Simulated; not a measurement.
# Optical response of a layer of GaO (model structure), part 2 of 2

A sheet has no bulk dielectric constant, so the results for GaO (model structure) are given per area. The cell was made here by substitution or stacking, whether or not such a phase is known.

DFT, PBE, plane-wave PAW, default files, scalar-relativistic, independent-particle optical response without local fields.

So far: The structure; Relaxation.

### Step 3. Ground state and bands

The self-consistent density comes first; it also tells whether there is a gap, which decides the occupations and the need for a Drude term.

This step: DFT, PBE, plane-wave PAW, default files, scalar-relativistic, ground state.

The cell differs from the one that the last finished run ended in (c 31.662 → 18.970 Å).

input.yaml reads:

```yaml
crystal:
  lattice:
    - [3.0992659645, 0.0, 0.0]
    - [4.6488989467, 2.6840430583, 0.0]
    - [0.0, 0.0, 18.97]
  atoms:
    - { symbol: Ga, position: [0.0, 0.0, 0.5660127689] }
    - { symbol: Ga, position: [0.0, 0.0, 0.4339872311] }
    - { symbol: O, position: [0.0, 0.6666666667, 0.6046176694] }
    - { symbol: O, position: [0.0, 0.6666666667, 0.3953823306] }
kpoints:
  mp_grid: { grid: [17, 17, 1] }
  band_path:
    path:
      - [0.0, 0.0, 0.0]
      - [0.0, -0.5, 0.0]
      - [0.33333333, 0.0, 0.0]
      - [0.0, 0.0, 0.0]
    npoints: 20
scf:
  occupations: { method: fermi_dirac, width: 0.05 }
  n_extra_bands: 8
hamiltonian:
  xc: pbe
  pseudopotentials: { kind: paw }
output:
  forces: true
  stress: true
  populations: true
  write_bands: true
  write_density: true
  write_potential: true
  elf: true
  volumetric_format: npy
```

Command:

```console
$ dft run input.yaml --threads 4 --pin off --max-ram 8192MiB --backend cpu --events-out ev --progress --plain --runs-dir out
```

Numbers of over 12 decimals in the logs are rounded to 6 here.

What it wrote:

```text
[...]
Crystal: 4 atoms, lattice volume = 157.803 Å³
Basis set: ecut = 420 eV, 3063 PW (Γ), exchange–correlation on 48×72×256 points (8 copies of the dense FFT grid, shifted against one another)
Bands: 27, of which v1, the nominal top of the filled ones, is band 19 counted from 1 (18 counted from 0)
Symmetry: 12 space group operations
[...]
k-points: 33 of 289 (time reversal used)
[...]
SCF iter   1: F=—  HF=-8701.700716 eV  |F-HF|=—  |Δ(HF+E_count)|=         —  Δρ=4.76e-3  dr2=4.31e-2  ethr=1.77e-3  ⟨swp⟩=6.7  Hψ=4635  notcnv=0  defer=17
[...]
SCF iter   7: F=-8701.692937 eV  HF=-8701.692937 eV  |F-HF|=6.11e-9  |Δ(HF+E_count)|=   2.43e-7  Δρ=4.11e-6  dr2=2.72e-8  ethr=2.63e-10  ⟨swp⟩=15.7  Hψ=7809  notcnv=0
SCF 1 converged in 7 iterations: F = -8701.692937 eV  dr2 = 2.72e-8
[...]
NSCF: frozen V_eff on 61 k-points
WARN: The output density's exchange-correlation potential varies sharply where the density is thin. Do not read a vacuum level from v_tot or v_xc, or from such a field of the output density. On a cell that repeats whose density bears no net charge and no dipole along the vacuum's axis use v_es (v_loc + v_h of the components); under efield.dipole_correction with no amplitude use v_es + v_field, which holds any externa [...]
SCF converged after 7 iterations
Free energy (F): -8701.692937 eV
[...]
Internal energy: -8701.692937 eV  (E = F + TS)
E sigma→0 (E₀):  -8701.692937 eV
Entropy (-TS):   -0.000000 eV (-0.000 meV/atom)
Fermi energy:    -1.271689 eV
[...]
--- Forces (eV/Å), atoms counted from 1 ---
  atom   1  Ga    -0.00000000    -0.00000000    -0.00473886
  atom   2  Ga    -0.00000000    -0.00000000     0.00473886
  atom   3  O     -0.00000000    -0.00000000     0.00514135
  atom   4  O     -0.00000000    -0.00000000    -0.00514135
  max |Σ_I F_I| component: 4.83e-16 eV/Å
--- Stress (GPa, compression-positive) ---
        0.009257      -0.000000      -0.000000
       -0.000000       0.009257      -0.000000
       -0.000000      -0.000000       0.010132
  P = ⅓ Tr σ = 0.0095 GPa (0.095 kbar)
--- Band table (eV; the first three rows and the last of 33) ---
  k-point 0: bands = [... 15 lower, -4.1557, -4.1178, -4.1178, -2.7593, -0.5786, 2.3434, 4.5175, 4.5283, ... 4 higher]
  k-point 1: bands = [... 15 lower, -4.3074, -4.1951, -4.1540, -2.6792, -0.3682, 2.4817, 4.5871, 4.5921, ... 4 higher]
  k-point 2: bands = [... 15 lower, -4.6957, -4.3069, -4.2568, -2.5268, 0.1448, 2.8457, 4.7601, 4.8160, ... 4 higher]
  k-point 32: bands = [... 15 lower, -6.7007, -4.6937, -4.2379, -2.1920, 1.5673, 3.6066, 4.3795, 5.7159, ... 4 higher]
--- Löwdin populations: 4 sites ---
  site symbol       q [e]
     0     Ga     12.3147
     1     Ga     12.3147
     2      O      6.6204
     3      O      6.6204
  spilling = 0.003416 (of n_electrons = 38.000000)
```

Elapsed: 6 s, on 4 threads of Arm Neoverse V2, shared host; peak memory 0.53 GiB.

In the SCF lines HF is the Harris–Foulkes energy and dr2 the Hartree energy of the density residual, in eV; the loop may stop once dr2 is under the threshold and the program's other checks hold. Hψ counts applications of the Hamiltonian.

Read-outs, printed or worked out from the files:

* free energy: -8701.6929 eV
* Fermi energy: -1.272 eV
* gap by band count: 1.608 eV
* electrons: 38
* symmetry operations: 12
* gap on the path: 1.605 eV
* least direct gap on the path: 2.181 eV

There is a gap, 1.60 eV on the path, so no carriers' term is needed. The cell is left with forces up to 0.01 eV/Å after its relaxation.

Electronic bands along the path, in eV, zero at the Fermi level; v1 is the highest filled band, c1 the lowest empty one:

| point | v4 | v3 | v2 | v1 | c1 | c2 | c3 | c4 |
| --- | --- | --- | --- | --- | --- | --- | --- | --- |
| Γ | -2.88 | -2.85 | -2.85 | -1.49 | 0.69 | 3.62 | 5.79 | 5.80 |
| M | -3.97 | -3.85 | -3.13 | -1.18 | 1.99 | 4.56 | 5.77 | 7.39 |
| K | -5.49 | -3.40 | -2.96 | -0.91 | 2.85 | 4.80 | 5.68 | 7.03 |
| Γ | -2.88 | -2.85 | -2.85 | -1.49 | 0.69 | 3.62 | 5.79 | 5.80 |

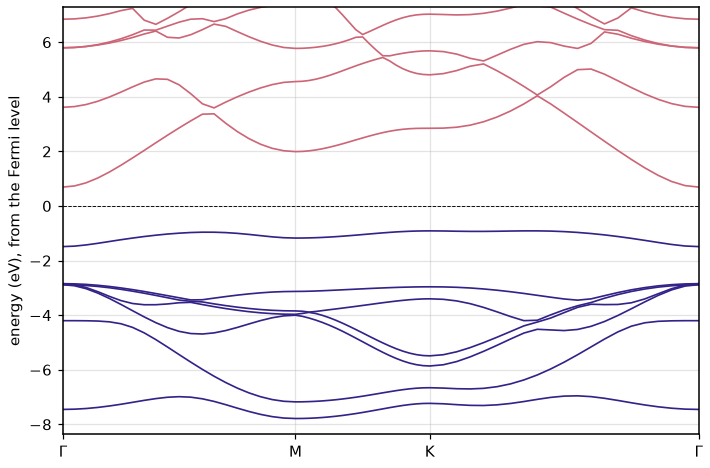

Electronic bands along the path; lines of filled and empty bands in two colours.

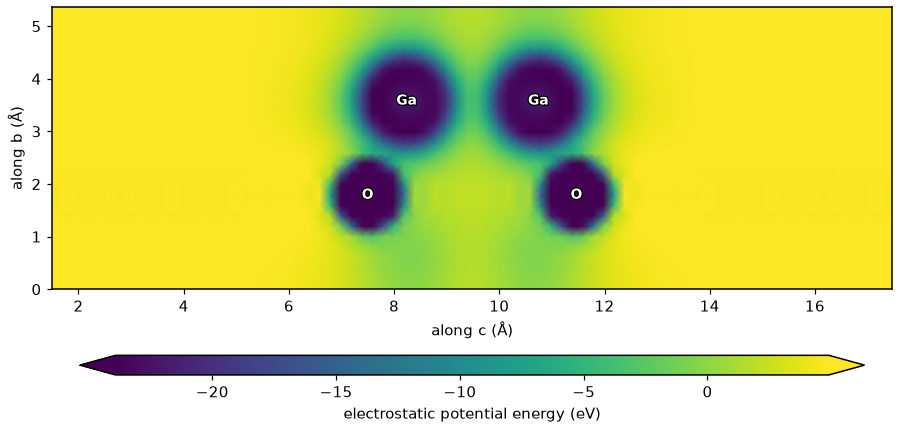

Electrostatic potential energy in the cb plane at fractional x = 0.000, with atoms of Ga and O within 0.2 Å of it. With pseudopotentials it is smooth inside the atoms' cores, unlike the true potential. The map starts off the cell's origin, so that atoms lie inside it. The far vacuum is left out of the map.

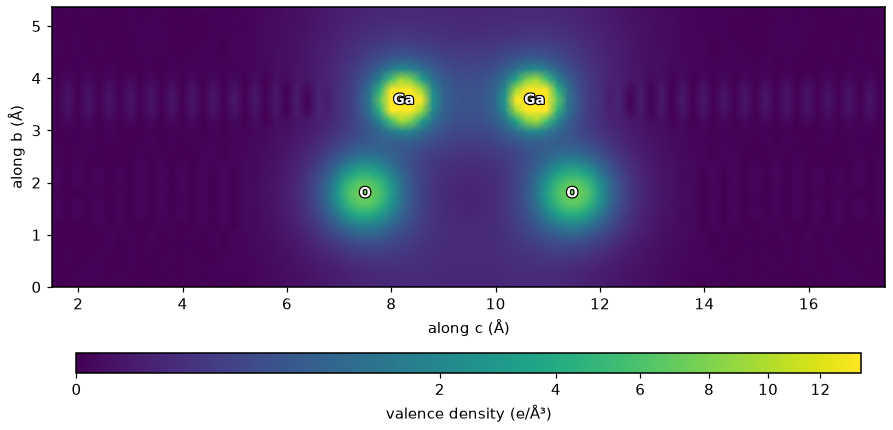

Valence density in the cb plane at fractional x = 0.000, with atoms of Ga and O within 0.2 Å of it. It is the smooth field of the valence electrons, not physical close to the nuclei. The map starts off the cell's origin, so that atoms lie inside it. The colour scale is stretched toward low values. The far vacuum is left out of the map.

### Step 4. Spectrum

The spectrum is a sum over vertical transitions between filled and empty bands at the fixed density, so many empty bands are needed.

This step: DFT, PBE, plane-wave PAW, default files, scalar-relativistic, independent-particle optical response without local fields.

input.yaml, the sections that differ from step 3:

```yaml
kpoints:
  mp_grid: { grid: [17, 17, 1] }
scf:
  occupations: { method: fixed }
output:
  optics:
    e_range: [0, 12]
    de: 0.05
    sigma: 0.05
    nscf_kmesh: { grid: [30, 30, 1] }
    bands: { spectra_wanted_up_to: 12 }
# crystal, hamiltonian: as in step 3
```

What it wrote:

```text
[...]
Crystal: 4 atoms, lattice volume = 157.803 Å³
Basis set: ecut = 420 eV, 3063 PW (Γ)
Bands: 23, of which v1, the nominal top of the filled ones, is band 19 counted from 1 (18 counted from 0)
Symmetry: 12 space group operations
[...]
k-points: 33 of 289 (time reversal used)
[...]
SCF iter   1: F=—  HF=-8701.700672 eV  |F-HF|=—  |Δ(HF+E_count)|=         —  Δρ=4.70e-3  dr2=4.22e-2  ethr=1.77e-3  ⟨swp⟩=5.2  Hψ=3340  notcnv=0  defer=66
[...]
SCF iter  10: F=-8701.693023 eV  HF=-8701.693023 eV  |F-HF|=2.18e-11  |Δ(HF+E_count)|=  5.46e-11  Δρ=5.88e-8  dr2=3.82e-12  ethr=1.00e-12  ⟨swp⟩=8.0  Hψ=3903  notcnv=0
SCF 1 converged in 10 iterations: F = -8701.693023 eV  dr2 = 3.82e-12
[...]
output.optics: what the bands over the 41 summed would add to eps1, eps2 and the energy-loss function is held between a lower and an upper bound (10 Lanczos steps). eps1, eps2 and their loss function (loss_summed_bands) are given on every row as the summed bands alone make them. Along an axis, on a row where the two bounds hold the loss function to about 1 % of the greater of itself and 0.5 % of |1/eps|, its cell (loss_completed) is given, with the completed eps1 and eps2 that it is formed of (a cell that is left empty reads nan in the table and null in the record). The two bounds hold it so along every axis on all 241 rows up to 12.000 eV. [rest of the remark cut]
SCF converged after 10 iterations
Free energy (F): -8701.693023 eV
[...]
Internal energy: -8701.693023 eV  (E = F + TS)
E sigma→0 (E₀):  -8701.693023 eV
Fermi energy:    -2.186699 eV
[...]
--- Band table (eV; the first three rows and the last of 33) ---
  k-point 0: bands = [... 15 lower, -4.1554, -4.1175, -4.1175, -2.7590, -0.5783, 2.3437, 4.5097, 4.5295]
  k-point 1: bands = [... 15 lower, -4.3071, -4.1948, -4.1538, -2.6789, -0.3679, 2.4820, 4.5842, 4.5883]
  k-point 2: bands = [... 15 lower, -4.6955, -4.3066, -4.2565, -2.5266, 0.1451, 2.8460, 4.7614, 4.8081]
  k-point 32: bands = [... 15 lower, -6.7004, -4.6935, -4.2377, -2.1917, 1.5676, 3.6070, 4.3798, 5.7162]
```

The job ended after 38 s (4 threads; peak memory 1.4 GiB; 2.5 min of CPU time).

This step gave:

| Property | Result |
| --- | --- |
| static polarisability along x | 2.501 Å |
| onset (0.5 % absorbance, or the direct gap if higher) | 3.107 eV |
| strongest absorbance peak | 3.762 eV |
| peak absorbance | 18.83 % |
| least direct gap on the mesh | 2.181 eV |
| bands summed | 41 |
| spectra valid up to | 16.26 eV |
| program's estimate of the k-sum error in Im epsilon | 0.98 % |
| electrons in the f-sum | 11.68 |

The absorbance of the free sheet, E ∥ x or y has structure finer than the step of the table below, so its rows give means over 0.5 eV, whole bins alone (the curve runs from 0 to 12 eV). Peaks (eV: height): 3.75: 18.7, 6.25: 12.9, 8.40: 14.2, 10.35: 12.0, 11.30: 14.6, 11.55: 15.3.

The absorbance of the free sheet, E ∥ x or y by photon energy; means over each step:

| photon energy (eV) | absorbance of the free sheet, E ∥ x or y (%) |
| --- | --- |
| 2.5 | 0 |
| 3.0 | 1.19 |
| 3.5 | 9.79 |
| 4.0 | 9.62 |
| 4.5 | 4.57 |
| 5.0 | 3.51 |
| 5.5 | 4.03 |
| 6.0 | 9.05 |
| 6.5 | 10.9 |
| 7.0 | 10.5 |
| 7.5 | 10.2 |
| 8.0 | 11.8 |
| 8.5 | 11.2 |
| 9.0 | 6.79 |
| 9.5 | 7.82 |
| 10.0 | 11.2 |
| 10.5 | 10.5 |
| 11.0 | 8.63 |
| 11.5 | 13.5 |

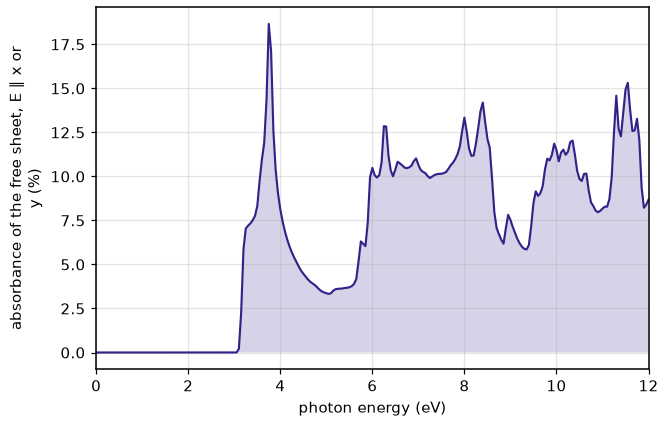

Absorbance of the free sheet, E ∥ x or y against photon energy.

The Im polarisability per area, E ∥ x or y has structure finer than the step of the table below, so its rows give means over 0.5 eV, whole bins alone (the curve runs from 0 to 12 eV). Peaks (eV: height): 3.75: 9.75, 6.25: 3.73, 11.55: 2.48.

Table of Im polarisability per area, E ∥ x or y by photon energy; means over each step:

| photon energy (eV) | Im polarisability per area, E ∥ x or y (Å) |
| --- | --- |
| 2.5 | 0 |
| 3.0 | 0.619 |
| 3.5 | 4.91 |
| 4.0 | 4.36 |
| 4.5 | 1.68 |
| 5.0 | 1.14 |
| 5.5 | 1.20 |
| 6.0 | 2.62 |
| 6.5 | 2.98 |
| 7.0 | 2.64 |
| 7.5 | 2.39 |
| 8.0 | 2.63 |
| 8.5 | 2.36 |
| 9.0 | 1.27 |
| 9.5 | 1.41 |
| 10.0 | 2.00 |
| 10.5 | 1.76 |
| 11.0 | 1.35 |
| 11.5 | 2.15 |

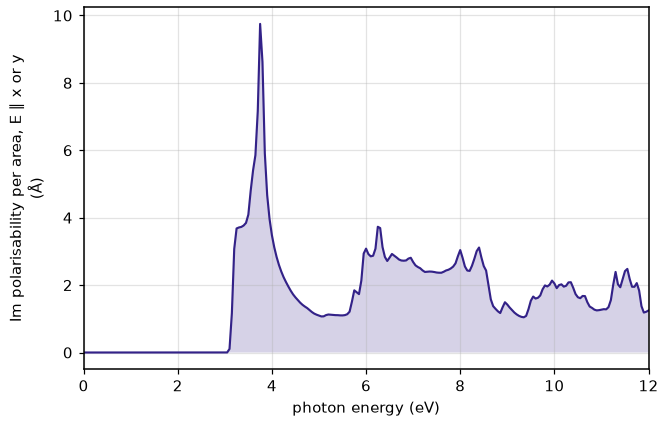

Im polarisability per area, E ∥ x or y, plotted against photon energy.

Re polarisability per area, E ∥ x or y against photon energy:

| photon energy (eV) | Re polarisability per area, E ∥ x or y (Å) |
| --- | --- |
| 0 | 2.50 |
| 1 | 2.60 |
| 2 | 3.01 |
| 3 | 5.11 |
| 4 | -0.761 |
| 5 | 1.14 |
| 6 | 2.31 |
| 7 | 0.489 |
| 8 | 0.200 |
| 9 | -0.339 |
| 10 | -0.0656 |
| 11 | -0.0351 |
| 12 | -0.522 |

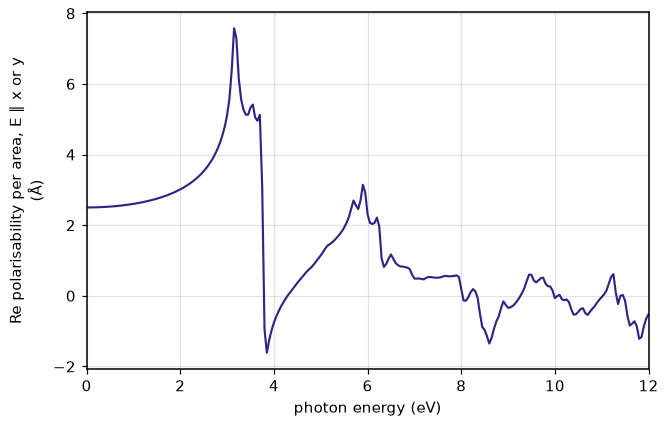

Re polarisability per area, E ∥ x or y against photon energy.

### Step 5. Static response with local fields

A static field by perturbation theory: the induced potential is included, and the Born charges come with it.

This step: DFT, PBE, plane-wave PAW, default files, scalar-relativistic, static field response by perturbation theory with local fields.

input.yaml, the sections that differ from step 4:

```yaml
crystal:
  lattice:
    - [3.0992659645, 0.0, 0.0]
    - [4.6488989467, 2.6840430583, 0.0]
    - [0.0, 0.0, 18.97]
  atoms:
    - { symbol: Ga, position: [0.0, 0.0, 0.5660127689] }
    - { symbol: Ga, position: [0.0, 0.0, 0.4339872311] }
    - { symbol: O, position: [0.0, 0.6666666667, 0.6046176694] }
    - { symbol: O, position: [0.0, 0.6666666667, 0.3953823306] }
  periodic: [true, true, false]
dielectric: {}
# kpoints, scf, hamiltonian: as in step 4
# output: removed
```

What it wrote:

```text
[...]
Warning: crystal.symmetry: narrowed to the stabiliser of the run's FFT grids — unitary ops 12 → 6. A dielectric: run reduces its k-points by its symmetry operations and, unless it solves one direction alone, fills in the field directions that it does not solve by them, which is exact only for operations that map its FFT grids onto themselves: under any other, a row that it fills in would bear another direction's share of the grids' error, or an atom's Born charges a like atom's. Excluded: 6 operations. The run can therefore solve more perturbations, solve them on more k-points, or both, and cost more. [rest of the remark cut]
[...]
Crystal: 4 atoms, lattice volume = 264.018 Å³
Basis set: ecut = 420 eV, 5111 PW (Γ), exchange–correlation on 72×72×432 points (8 copies of the dense FFT grid, shifted against one another)
Bands: 23, of which v1, the nominal top of the filled ones, is band 19 counted from 1 (18 counted from 0)
Symmetry: 12 space group operations
k-points: 81 of 289 (irreducible under 2 space group operations, time reversal used)
[...]
SCF iter   1: F=—  HF=-8701.700627 eV  |F-HF|=—  |Δ(HF+E_count)|=         —  Δρ=3.64e-3  dr2=4.31e-2  ethr=1.77e-3  ⟨swp⟩=6.1  Hψ=9245  notcnv=0  defer=150
[...]
SCF iter   9: F=-8701.692826 eV  HF=-8701.692826 eV  |F-HF|=2.36e-11  |Δ(HF+E_count)|=   2.87e-9  Δρ=8.69e-8  dr2=2.01e-11  ethr=1.00e-12  ⟨swp⟩=13.2  Hψ=8950  notcnv=0
SCF 1 converged in 9 iterations: F = -8701.692826 eV  dr2 = 2.01e-11
[...]
DFPT response loops at Γ: preconditioner auto → none (the input reference at scf.mixing.eps_inf says where Resta's filter doesn't serve); β = 0.50; Broyden in place of MSR1
── the response to a field inside a basis, on 18×18×1 k-points: an SCF that follows is theirs, and a resumed run solves both again ──
Bands: 20, of which v1, the nominal top of the filled ones, is band 19 counted from 1 (18 counted from 0)
k-points: 90 of 324 (irreducible under 2 space group operations, time reversal used)
[...]
Eigensolver: Dense (90 Hₖ)
SCF iter   1: F=—  HF=-8701.687598 eV  |F-HF|=—  |Δ(HF+E_count)|=         —  Δρ=2.15e-4  dr2=2.98e-5  ethr=1.00e-1
[...]
SCF iter   4: F=-8701.687607 eV  HF=-8701.687607 eV  |F-HF|=2.01e-8  |Δ(HF+E_count)|=   3.07e-6  Δρ=5.81e-6  dr2=4.91e-8  ethr=3.04e-8
SCF 1 converged in 4 iterations: F = -8701.687607 eV  dr2 = 4.91e-8
[...]
SCF converged after 9 iterations
Free energy (F): -8701.692826 eV
[...]
Internal energy: -8701.692826 eV  (E = F + TS)
E sigma→0 (E₀):  -8701.692826 eV
Fermi energy:    -6.947171 eV
[...]
--- Band table (eV; the first three rows and the last of 81) ---
  k-point 0: bands = [... 15 lower, -8.9159, -8.8780, -8.8780, -7.5196, -5.3388, -2.4168, -0.3006, -0.1658]
  k-point 1: bands = [... 15 lower, -9.0677, -8.9554, -8.9143, -7.4396, -5.1284, -2.2785, -0.2393, -0.0912]
  k-point 2: bands = [... 15 lower, -9.4560, -9.0671, -9.0170, -7.2871, -4.6155, -1.9144, -0.0585, 0.1327]
  k-point 80: bands = [... 15 lower, -10.6572, -10.0607, -9.1663, -6.9510, -2.5826, -1.3195, -0.3179, 1.2022]
--- Dielectric response (ions clamped): 3 representative field directions + reference, inside a basis on a mesh of 324 k-points (Σ response iterations 21) ---
  ε∞ (high-frequency dielectric tensor):
        1.942996     0.000000     0.000000
        0.000000     1.942996     0.000000
        0.000000     0.000000     1.155171
  α∞ (the layer's polarisability for a field applied outside it; Å, Gaussian; ε∞ is over the cell's 31.738 Å):
        2.381687     0.000000     0.000000
        0.000000     2.381687     0.000000
        0.000000     0.000000     0.391908
  Born effective charges Z* (e; rows j = field, columns β = displacement):
    site 0:
         2.44279   -0.00000   -0.00000
         0.00000    2.44279    0.00000
         0.00000   -0.00000    0.37322
    site 1:
         2.44279   -0.00000    0.00000
         0.00000    2.44279   -0.00000
        -0.00000    0.00000    0.37322
    site 2:
        -2.44279    0.00000   -0.00000
        -0.00000   -2.44279    0.00000
        -0.00000    0.00000   -0.37322
    site 3:
        -2.44279    0.00000    0.00000
        -0.00000   -2.44279   -0.00000
         0.00000   -0.00000   -0.37322
  Z* charge neutrality: 4.590e-3 e pre-enforcement
  solved inside a basis spanned on kpoints, on 18×18×1 k-points, its susceptibility summed on 22×18×1: ε∞ is read to err by 4.8e-3, Z* by 1.6e-2 e (field_mesh: kpoints solves on kpoints); Z* is corrected for what the basis lacks
```

It took 96 s on 4 threads; peak memory 2.5 GiB.

This step gave:

- static polarisability along x: 2.382 Å

Polarisability per area with local fields (Å):

```
2.38 0.00 0.00
0.00 2.38 0.00
0.00 0.00 0.39
```

Diagonal elements. Born, by row:

| atom | Z*xx (e) | Z*yy (e) | Z*zz (e) |
| --- | --- | --- | --- |
| Ga1 | 2.443 | 2.443 | 0.373 |
| Ga2 | 2.443 | 2.443 | 0.373 |
| O3 | -2.443 | -2.443 | -0.373 |
| O4 | -2.443 | -2.443 | -0.373 |

The principal values of the polarisability per area with local fields are 0.39, 2.38 and 2.38 Å.

### Step 6. Outcome

| Property | Result |
| --- | --- |
| gap on the path | 1.60 eV |
| least direct gap on the path | 2.18 eV |
| static polarisability along x | 2.50 Å |
| onset (0.5 % absorbance, or the direct gap if higher) | 3.11 eV |
| strongest absorbance peak | 3.76 eV |
| peak absorbance | 18.8 % |
| static polarisability along x (static response with local fields) | 2.38 Å |

In words: At this level (PBE, independent particles) the GaO sheet has a static in-plane polarisability of 2.50 Å (2.38 Å with local fields) and absorbs 0.0 % of green light at normal incidence. The gap is indirect (1.60 eV), so absorption without phonons can begin only at the direct gap of 2.18 eV. The absorbance passes 0.5 % only at 3.11 eV, 0.93 eV above the least direct gap: the lowest transitions are weak or forbidden for this polarisation, or few states take part. In the base run the highest peak of the absorbance is 18.8 % of normally incident light, at 3.76 eV (E ∥ x, up to 12 eV). With local fields and the functional's kernel the static response is 2.38 against 2.50 for independent particles (-5 %). In the base spectrum excitons and phonon-assisted transitions are missing, and so are local fields; PBE gaps are as a rule too small, which pulls the onset down and the polarisability up. In the base run ε includes the program's bounded estimate of what the bands above those summed add. In the base run the cell is 19.0 Å high, and the in-plane polarisability is (ε − 1) times that height over 4π; a run in another cell uses its own height. Besides steps told in other documents, this task had 1 step that the program refused or didn't finish; those not told in a step above aren't shown.

[Logs are printed without paths, hosts, clocks, repeated set-up lines and the standing remarks that a program may print on its own settings, such as how far it seeks lower states.]

[Hosts, paths, dates, database ids (printed as entryN), source tags and the programs' standing remarks are cut or masked in the printed files.]
